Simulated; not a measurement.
## Single-point calculation, with input and output: SrMg

The run: single-point calculation of SrMg (P4mm, 2 atoms in the cell). Method and program: DFT r2SCAN, scalar-relativistic, plane waves, PAW, no spin polarisation.

The structure derives from an entry of the Crystallography Open Database. It belongs to a series of runs on one base structure; here: atom 1 (Sr) moved by (-0.600, +0.000) A along y and z. Figures and captions count atoms from 1; the log counts them from 0 in places.

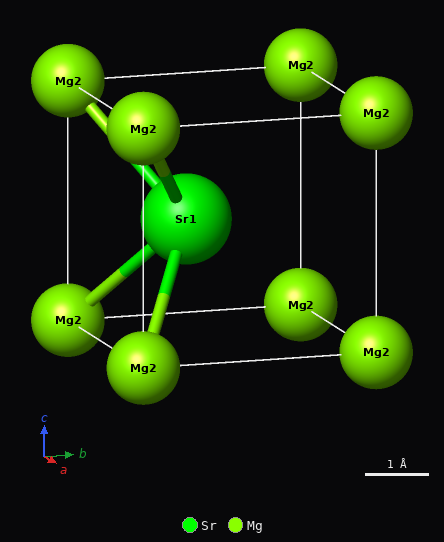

Figure 1. The input geometry (ball-and-stick view of the cell of the calculation, seen slightly off an axis; atoms are numbered from 1 in the order of the input). An atom can appear more than once, as a periodic image. Near neighbours in the periodic cell (some may lie outside the picture): Sr has 4 Mg at 3.07 Å; Mg has 4 Sr at 3.07 Å.

Input file
```yaml
crystal:
  lattice:
    - [3.9, 0.0, 0.0]
    - [0.0, 3.9, 0.0]
    - [0.0, 0.0, 3.9]
  atoms:
    - { symbol: Sr, position: [0.5, 0.3461538462, 0.5] }
    - { symbol: Mg, position: [0.0, 0.0, 0.0] }
basis:
  ecutwfc: 500
kpoints:
  mp_grid: { grid: [12, 12, 12] }
hamiltonian:
  xc: r2scan
scf:
  occupations: { method: gaussian, width: 0.15 }
output:
  forces: true
  stress: true
  eigenvalues: true
```

Run on 1 thread of Arm Neoverse V1, 24 GiB of memory available, shared host.

Launched with:
```bash
dft run input.yaml --threads 1 --pin off --max-ram 2560MiB --backend cpu --events-out ev --progress --plain --runs-dir out
```

Output
```
Engine: dft, aarch64-unknown-linux-gnu
Pseudopotentials: kind: paw
Pseudopotential: Sr, paw, valence charge 10, recommended cutoff 500 eV (meta_gga), Sr.paw
Pseudopotential: Mg, paw, valence charge 10, recommended cutoff 500 eV (meta_gga), Mg.paw
Functional definition: r2SCAN
  parameter k0 = 0.174
  parameter k1 = 0.065
  parameter a1 = 4.9479
  exchange = r2scan_x(k0 = k0, k1 = k1, a1 = a1)
  correlation = r2scan_c
Crystal: 2 atoms, lattice volume = 59.319 Å³
Basis set: ecut = 500 eV, 1503 PW (Γ), exchange–correlation on 120×120×120 points (64 copies of the dense FFT grid, shifted against one another)
Bands: 14, of which v1, the nominal top of the filled ones, is band 10 counted from 1 (9 counted from 0)
Symmetry: 8 space group operations
Space group: P4mm (ITA 99), of the structure as read, at distance tolerance 3.9e-5 Å
k-points: 196 of 1728 (time reversal used)
Non-local potential: Sr, projectors of the file, l = 0: 3, l = 1: 2, l = 2: 2
Non-local potential: Mg, projectors of the file, l = 0: 3, l = 1: 2, l = 2: 1
PAW form: soft (Blöchl's): semilocal exchange-correlation on the pseudo side does not see the compensation charge
PAW frozen core: Sr, regenerated for the run's functional (the file was generated under x = pbe(κ = 0.804, μ = 0.2195149727645171), c = pbe(β = 0.06672455060314922))
PAW frozen core: Mg, regenerated for the run's functional (the file was generated under x = pbe(κ = 0.804, μ = 0.2195149727645171), c = pbe(β = 0.06672455060314922))
PAW one-centre angular grid: Sr, 302 points (default); XC on 160 Gauss nodes
PAW one-centre angular grid: Mg, 302 points (default); XC on 224 Gauss nodes
Initial density: superposition of atomic densities (neutral atoms: chi_scale 0, normalization atom), corrected by the library's trained network
Initial wavefunctions: pseudopotential atomic-orbital guess
Functional: x = r2scan, c = r2scan; τ floored in thin density (d = 2e-4 eV/Å³)
SCF iter   1: F=—  HF=-5480.702319 eV  |F-HF|=—  |Δ(HF+E_count)|=         —  Δρ=5.04e-3  dr2=6.52e-3  dr2_τ=6.93e-3  ethr=1.77e-3  ⟨swp⟩=6.2  Hψ=18339  notcnv=0
preconditioner: auto → none  [metal: Δε(μ)=0.009 eV  Ē_g=4.453 eV  σ=0.150 eV  W_gap=0.04  n_scr=6 (ndim 8)  ℏωp=9.6 eV  f_vac=0.000  D(μ)=1.49/eV (n_scr^D=6)  sad-step TF]
SCF iter   2: F=—  HF=-5480.769817 eV  |F-HF|=—  |Δ(HF+E_count)|=   6.75e-2  Δρ=2.49e-3  dr2=3.08e-3  dr2_τ=1.18e-4  ethr=3.26e-5  ⟨swp⟩=2.0  Hψ=7056  notcnv=0
SCF iter   3: F=—  HF=-5480.771093 eV  |F-HF|=—  |Δ(HF+E_count)|=   1.28e-3  Δρ=6.23e-4  dr2=1.64e-4  dr2_τ=4.35e-5  ethr=1.54e-5  ⟨swp⟩=3.0  Hψ=4832  notcnv=0
SCF iter   4: F=—  HF=-5480.771267 eV  |F-HF|=—  |Δ(HF+E_count)|=   1.74e-4  Δρ=1.63e-4  dr2=1.50e-5  dr2_τ=2.16e-6  ethr=8.19e-7  ⟨swp⟩=2.0  Hψ=3939  notcnv=0
SCF iter   5: F=—  HF=-5480.771284 eV  |F-HF|=—  |Δ(HF+E_count)|=   1.72e-5  Δρ=2.97e-5  dr2=4.84e-7  dr2_τ=4.31e-8  ethr=7.49e-8  ⟨swp⟩=2.0  Hψ=3745  notcnv=0
SCF iter   6: F=-5480.771286 eV  HF=-5480.771285 eV  |F-HF|=9.47e-8  |Δ(HF+E_count)|=   1.21e-6  Δρ=7.80e-6  dr2=3.51e-8  dr2_τ=1.73e-9  ethr=5.00e-10  ⟨swp⟩=8.5  Hψ=16004  notcnv=0
SCF 1 converged in 6 iterations: F = -5480.771286 eV  dr2 = 3.51e-8
  greatest PAW one-centre occupation: 1.000 electrons in one spin orbital (limit 2), on the Mg atom at site 1 (counted from 0), in its partial waves of l = 0
SCF converged after 6 iterations
Free energy (F): -5480.771286 eV
Harris-Foulkes:  -5480.771285 eV  (|F-HF|=9.47e-8)
Internal energy: -5480.754508 eV  (E = F + TS)
E sigma→0 (E₀):  -5480.762897 eV
Entropy (-TS):   -0.016777 eV (-8.389 meV/atom)
Fermi energy:    7.162134 eV
--- Per-component energies (eV) ---
  E_band       = -468.645610
  E_kinetic    = 322.179427
  E_local      = -2344.950329  (includes V_loc(G=0)·N_el)
  E_nonlocal   = 298.401593
  E_hartree    = 772.063897
  E_xc         = -189.927007
  E_vxc        = -215.951274  (∫ρ·V_xc dr)
  E_paw        = -3011.707718  (= ΣΔE_a)
  E_vpaw       = -84.328954  (= ΣTr[D̂ρ^β])
  E_aug_tail   = -0.000002  (compensation charges beyond the density's cutoff)
  E_vtau       = 11.877281  (kinetic-family band-sum trace: ∫τ·v_τ [+ j·A + Jᵃ·Aᵃ] dr)
  E_ewald      = -1326.642125
  E_core_change = -0.172245  (= ΣΔE_core)
  E_smearing   = -0.016777  (= −TS)
  E_closure    = 0.000000  (closes the sum)
  Σ components = -5480.771286   (vs F -5480.771286, Δ=0.00e0)
--- Forces (eV/Å), atoms counted from 1 ---
  atom   1  Sr    -0.00000000     1.86980353     0.00000000
  atom   2  Mg     0.00000000    -1.86980832     0.00000000
  max |Σ_I F_I| component: 4.79e-6 eV/Å
--- Stress (GPa, compression-positive) ---
       11.103057       0.000000       0.000000
        0.000000       5.093692       0.000000
        0.000000       0.000000      11.103057
  P = ⅓ Tr σ = 9.0999 GPa (90.999 kbar)
--- Band table (eV; the first three rows and the last of 196) ---
  k-point 0: bands = ["-71.5627", "-36.6709", "-36.6709", "-36.6536", "-29.7245", "-11.0850", "-11.0850", "-11.0699", "1.6939", "7.7989", "7.8723", "11.6711", "11.6711", "12.3644"]
  k-point 1: bands = ["-71.5627", "-36.6711", "-36.6709", "-36.6536", "-29.7232", "-11.1078", "-11.0830", "-11.0675", "1.7884", "7.7553", "7.9182", "11.3257", "11.5569", "11.9178"]
  k-point 2: bands = ["-71.5627", "-36.6714", "-36.6709", "-36.6535", "-29.7197", "-11.1687", "-11.0774", "-11.0619", "2.0649", "7.5278", "8.0704", "10.7626", "11.2752", "11.4664"]
  k-point 195: bands = ["-71.5626", "-36.6724", "-36.6724", "-36.6549", "-29.6710", "-11.3075", "-11.3075", "-11.2706", "6.0693", "6.4255", "6.4255", "8.7693", "11.1038", "11.1038"]
```

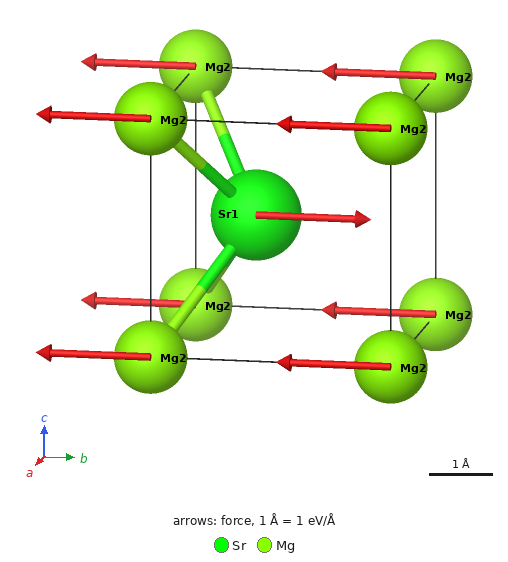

Figure 2. Forces on the atoms as red arrows (ball-and-stick view of the cell of the calculation, seen slightly off an axis; atoms are numbered from 1 in the order of the input). The largest act on Mg2 (1.87 eV/Å); Sr1 (1.87 eV/Å). The geometry is not a stationary point of this energy.

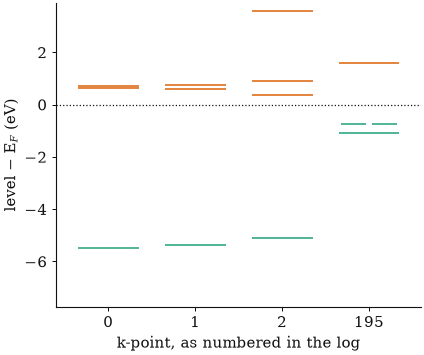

Figure 3. Kohn–Sham levels near the Fermi level (dotted) at the few k-points that the log prints; levels within 0.02 eV of each other stand side by side. The system is metallic on the full mesh.

Key numbers

```csv
quantity,value
outcome,converged
space group (tolerance 0.01 Å),P4mm (99)
electrons treated,20
free energy,−5480.7713 eV
Fermi energy,7.162 eV
gap on the k-point mesh,none (metallic)
pressure,9.10 GPa
largest force (length of the vector),1.870 eV/Å
wall time,35 s
peak memory,0.56 GiB
```
